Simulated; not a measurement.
# H_i in MgO: formation energy and charge states

An H interstitial, placed at a bond centre next to O (H_i) in MgO (Fm3̄m), in a supercell of 54 atoms, by r²SCAN. Formation energies are given with chemical potentials of the pure elements. Each straight piece belongs to one charge state, whose charge is the slope; dots mark the transition levels.

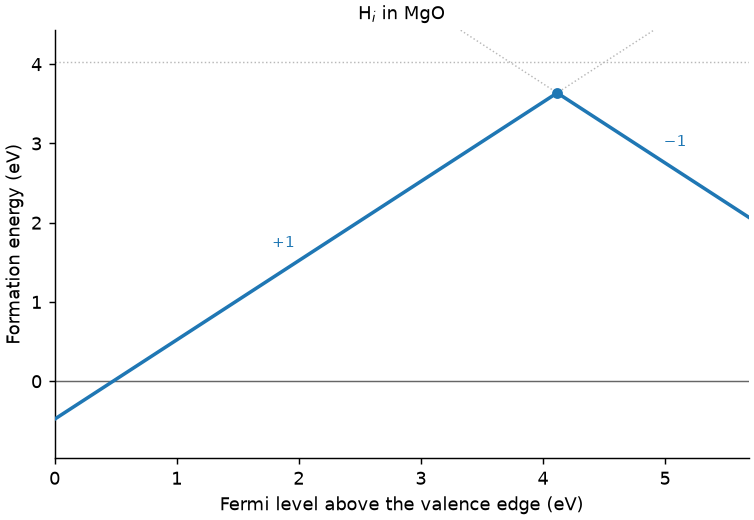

As the Fermi level rises through the gap, the lowest state goes +1 → −1. The transition level is ε(+1/−1) = 4.12 eV above the valence edge. 0 is never the lowest state: the defect goes from +1 straight to −1, which is called negative-U behaviour. The formation energy is negative below about 0.5 eV; the crystal would take up the defect until the Fermi level leaves that range.

| charge state | formation energy at the valence edge (eV) | at the conduction edge (eV) |
| --- | --- | --- |
| +1 | −0.48 | 5.21 |
| 0 | 4.03 | 4.03 |
| −1 | 7.75 | 2.07 |

Charge states from +1 to −1 were run. Only this site was run; in some charge states another one may be lower. The corrections for finite cell size reach 0.31 eV. The gap is 5.68 eV in r²SCAN, as a rule still less than the measured one. The chemical potential of H is that of the pure element; where a compound with the host's elements holds it more firmly, the true limit is lower, which raises all these energies alike and leaves the levels alone.

Unless a measurement is named, the values are calculated.

Measured cost of this study's runs, whether or not they are used above, all on 4 threads of Intel Xeon 6975P-C (Granite Rapids), shared host:

| run | level | formula | atoms | charge | k-mesh | cutoff | runs | wall time |
| --- | --- | --- | --- | --- | --- | --- | --- | --- |
| relaxation of atoms | r2SCAN | Mg27HO27 | 55 | -1 | 1×1×1 | 500 eV | 1 | 63 s |
| relaxation of atoms | r2SCAN, spin-polarised | Mg27HO27 | 55 | 0 | 1×1×1 | 500 eV | 1 | 2.3 min |
| relaxation of atoms | r2SCAN | Mg27HO27 | 55 | +1 | 1×1×1 | 500 eV | 1 | 44 s |
| SCF and bands | r2SCAN | MgO | 2 | 0 | 3×3×3 | 500 eV | 1 | 0.51 s |
| SCF, from a saved state | r2SCAN | Mg27HO27 | 55 | -1 | 2×2×2 | 500 eV | 1 | 22 s |
| SCF, from a saved state | r2SCAN, spin-polarised | Mg27HO27 | 55 | 0 | 2×2×2 | 500 eV | 2 | 52 to 56 s each |
| SCF and fields at the nuclei, from a saved state | r2SCAN, spin-polarised | Mg27HO27 | 55 | 0 | 2×2×2 | 500 eV | 1 | 54 s |
| SCF, from a saved state | r2SCAN | Mg27HO27 | 55 | +1 | 2×2×2 | 500 eV | 1 | 21 s |
| SCF and bands | r2SCAN | MgO | 2 | 0 | 6×6×6 | 500 eV | 1 | 0.59 s |
| place-levels (post-processing) | r2SCAN | Mg27HO27 | 55 | 0 | – | – | 1 | 0.22 s |

Each time is that of one step. Some steps read the files of earlier runs, which need not all be listed here.
